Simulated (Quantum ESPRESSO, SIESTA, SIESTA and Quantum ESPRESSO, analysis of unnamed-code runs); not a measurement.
**Al_Si in SiC (F-43m): how far do the levels depend on the basis and the program? (SIESTA and Quantum ESPRESSO)**

Question: at which Fermi levels does Al_Si in SiC (F-43m) change its charge, and how much of the answer depends on the basis and the program? The model is a cell of 54 host atoms with 1 Si taken out and 1 Al put in.

Main program and level: SIESTA and Quantum ESPRESSO; SIESTA numerical-orbital DFT, PBEsol, DZP basis, PseudoDojo 0.4.1 potentials converted to PSML; charged supercells in a uniform background, point-charge correction with alignment at far sites.

## 1. Set-up

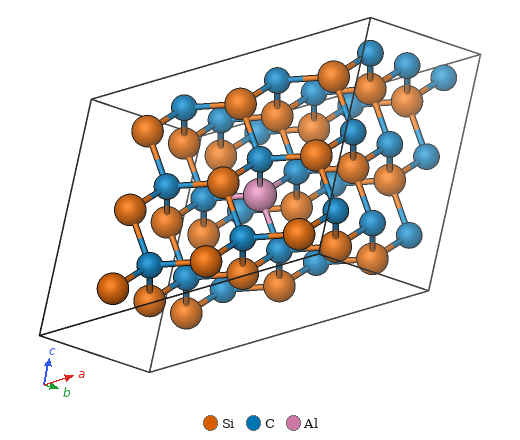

The cell as given, slightly off an axis (silicon orange, carbon blue, aluminium pink).

The cell holds 54 atoms: 26 Si, 27 C and 1 Al. Cell: a = 9.283 Å, b = 9.283 Å, c = 9.283 Å, α = 60.0°, β = 60.0°, γ = 60.0°. It derives from SiC (space group F-43m). Nearest the centre at fractional (0.333, 0.667, 0.667): Al35 at 0.00 Å, C36 at 1.89 Å, C18 at 1.89 Å, C30 at 1.89 Å, C34 at 1.89 Å, Si25 at 3.09 Å, Si13 at 3.09 Å, Si21 at 3.09 Å.

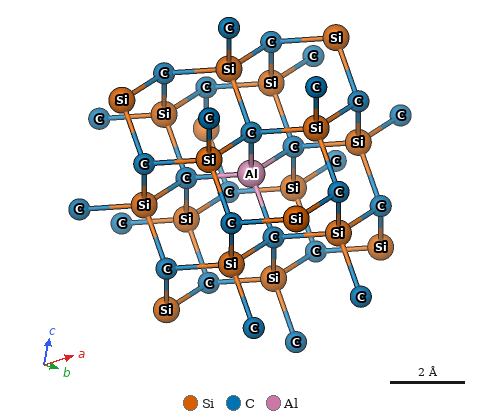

The atoms within 5 Å of the centre.

Coordinates:

```
CELL_PARAMETERS angstrom
0.00000 6.56441 6.56441
6.56441 0.00000 6.56441
6.56441 6.56441 0.00000
ATOMIC_POSITIONS crystal
Si 0.00000 0.00000 0.00000
C 0.08333 0.08333 0.08333
Si 0.00000 0.00000 0.33333
C 0.08333 0.08333 0.41667
Si 0.00000 0.00000 0.66667
C 0.08333 0.08333 0.75000
Si 0.00000 0.33333 0.00000
C 0.08333 0.41667 0.08333
Si 0.00000 0.33333 0.33333
C 0.08333 0.41667 0.41667
Si 0.00000 0.33333 0.66667
C 0.08333 0.41667 0.75000
Si 0.00000 0.66667 0.00000
C 0.08333 0.75000 0.08333
Si 0.00000 0.66667 0.33333
C 0.08333 0.75000 0.41667
Si 0.00000 0.66667 0.66667
C 0.08333 0.75000 0.75000
Si 0.33333 0.00000 0.00000
C 0.41667 0.08333 0.08333
Si 0.33333 0.00000 0.33333
C 0.41667 0.08333 0.41667
Si 0.33333 0.00000 0.66667
C 0.41667 0.08333 0.75000
Si 0.33333 0.33333 0.00000
C 0.41667 0.41667 0.08333
Si 0.33333 0.33333 0.33333
C 0.41667 0.41667 0.41667
Si 0.33333 0.33333 0.66667
C 0.41667 0.41667 0.75000
Si 0.33333 0.66667 0.00000
C 0.41667 0.75000 0.08333
Si 0.33333 0.66667 0.33333
C 0.41667 0.75000 0.41667
Al 0.33333 0.66667 0.66667
C 0.41667 0.75000 0.75000
Si 0.66667 0.00000 0.00000
C 0.75000 0.08333 0.08333
Si 0.66667 0.00000 0.33333
C 0.75000 0.08333 0.41667
Si 0.66667 0.00000 0.66667
C 0.75000 0.08333 0.75000
Si 0.66667 0.33333 0.00000
C 0.75000 0.41667 0.08333
Si 0.66667 0.33333 0.33333
C 0.75000 0.41667 0.41667
Si 0.66667 0.33333 0.66667
C 0.75000 0.41667 0.75000
Si 0.66667 0.66667 0.00000
C 0.75000 0.75000 0.08333
Si 0.66667 0.66667 0.33333
C 0.75000 0.75000 0.41667
Si 0.66667 0.66667 0.66667
C 0.75000 0.75000 0.75000
```

The host's dielectric constants go in as inputs: 7.10 for the electrons alone, 10.43 with the ions, from a response run on this crystal (DFPT, PBEsol, Quantum ESPRESSO) at that run's own cell.

The cell's shortest repeat is 9.3 Å.

The primitive cell was relaxed at this level beforehand, to 20.95 Å³.

The defect-free supercell was relaxed beforehand, from displaced atoms: they ended at most 0.01 Å from the sites they started about, so the symmetric structure holds.

## 2. Band edges

Levels are counted from the valence top, which comes from the unit cell, dense mesh; the energy of the host comes from the defect-free supercell at the defects' own k-points, so that the host's part of the sampling error cancels.

The input, host.fdf:

```
SystemName                      SiC
SystemLabel                     host
NumberOfSpecies                 2
NumberOfAtoms                   2
%block ChemicalSpeciesLabel
  1   14 Si
  2    6 C
%endblock ChemicalSpeciesLabel
LatticeConstant                 1.0 Ang
%block LatticeVectors
     0.000001000     2.188136000     2.188136000
     2.188136000     0.000001000     2.188136000
     2.188136000     2.188136000     0.000001000
%endblock LatticeVectors
AtomicCoordinatesFormat         Fractional
%block AtomicCoordinatesAndAtomicSpecies
     0.000003199     0.000003199     0.000003199  1
     0.249996972     0.249996972     0.249996972  2
%endblock AtomicCoordinatesAndAtomicSpecies
%block kgrid.MonkhorstPack
   12   0   0  0.00
    0  12   0  0.00
    0   0  12  0.00
%endblock kgrid.MonkhorstPack
XC.Functional                   GGA
XC.Authors                      PBEsol
PAO.BasisSize                   DZP
PAO.EnergyShift                 0.005 Ry
Mesh.Cutoff                     300 Ry
OccupationFunction              FD
ElectronicTemperature           0.01 eV
MaxSCFIterations                150
SCF.MustConverge                true
SCF.Mixer.Method                Pulay
SCF.Mixer.Weight                0.2
SCF.Mixer.History               10
SCF.DM.Tolerance                1.0e-4
SCF.H.Tolerance                 1.0e-3 eV
WriteForces                     true
Charge.Mulliken                 end
```

Started as:

```sh
$ OMP_NUM_THREADS=1 siesta host.fdf > host.out
```

The program printed:

```text
Version         : 5.4.2

                           ***********************
                           *  WELCOME TO SIESTA  *
                           ***********************

[...]
reinit: Reading from file host.fdf

reinit: -----------------------------------------------------------------------
reinit: System Name: SiC
reinit: -----------------------------------------------------------------------
reinit: System Label: host
reinit: -----------------------------------------------------------------------

initatom: Reading input for the pseudopotentials and atomic orbitals ----------
Species number:   1 Atomic number:   14 Label: Si
Species number:   2 Atomic number:    6 Label: C

[... pseudopotential checks and orbital generation ...]

prinput: Basis input

PAO.BasisType split

%block ChemicalSpeciesLabel
    1   14 Si                      # Species index, atomic number, species label
    2    6 C                       # Species index, atomic number, species label
%endblock ChemicalSpeciesLabel

%block PAO.Basis                 # Define Basis set
# WARNING: This information might be incomplete!
[...]
(Free)E + p*V (eV/cell)     -278.7432
Target enthalpy (eV/cell)     -278.7457
[...]
siesta: Final energy (eV):
siesta:  Band Struct. =    -101.151305
siesta:       Kinetic =     156.951378
siesta:       Hartree =      31.268314
siesta:         Exch. =     -90.540145
siesta:         Corr. =     -11.300426
siesta:   Exch.-corr. =    -101.840571
siesta:  Ion-electron =    -210.155603
siesta:       Ion-ion =    -154.969201
siesta:         Total =    -278.745682
siesta:         Fermi =      -6.333775
[...]
siesta: Stress tensor (static) (eV/Ang**3):
siesta:    -0.000116   -0.000014   -0.000014
siesta:    -0.000014   -0.000116   -0.000014
siesta:    -0.000014   -0.000014   -0.000116
[...]
siesta: Cell volume =         20.953310 Ang**3
[...]
siesta: Pressure (static):
siesta:                Solid            Molecule  Units
siesta:           0.00000127          0.00000094  Ry/Bohr**3
siesta:           0.00011615          0.00008588  eV/Ang**3
siesta:           0.18609783          0.13759288  kBar
[...]
mulliken: Qtot =        8.000

Mulliken Atomic Populations:
Atom #   charge [q] valence [e]  Species
     1    -0.114311    4.114311  Si
     2     0.114311    3.885689  C
 Total     0.000000

Job completed
```

Elapsed: 31 s, on 1 MPI rank of AMD EPYC 7R43, shared host; peak memory 0.2 GiB.

The gap at this level is 1.23 eV.

Test of the sampling: at one point at (¼, ¼, ¼) the host's energy lies 128 meV an atom above its value on the primitive cell's dense mesh, too far, so all defect runs take a 2×2×2 mesh.

(Part 1 of 3 ends here.)

[Logs are printed without paths, hosts, clocks, repeated set-up lines and the standing remarks that a program may print on its own settings, such as how far it seeks lower states.]

[Hosts, paths, dates, database ids (printed as entryN), source tags and the programs' standing remarks are cut or masked in the printed files.]

[For some hosts the program warned that the k-mesh of the response run may be too coarse for force constants and the static dielectric constant; such warnings are not shown here.]

[Charge tables in the logs are Mulliken or Hirshfeld populations, whose sizes and signs can differ; where basis functions stand at a vacancy, SIESTA counts their charge against the missing atom's valence.]

[In relaxation paths of CP2K, step 0 can be the structure after the first move, since the trajectory file begins there, and the last row can be the final structure solved once more.]

[This study's Quantum ESPRESSO runs used version 7.5.]
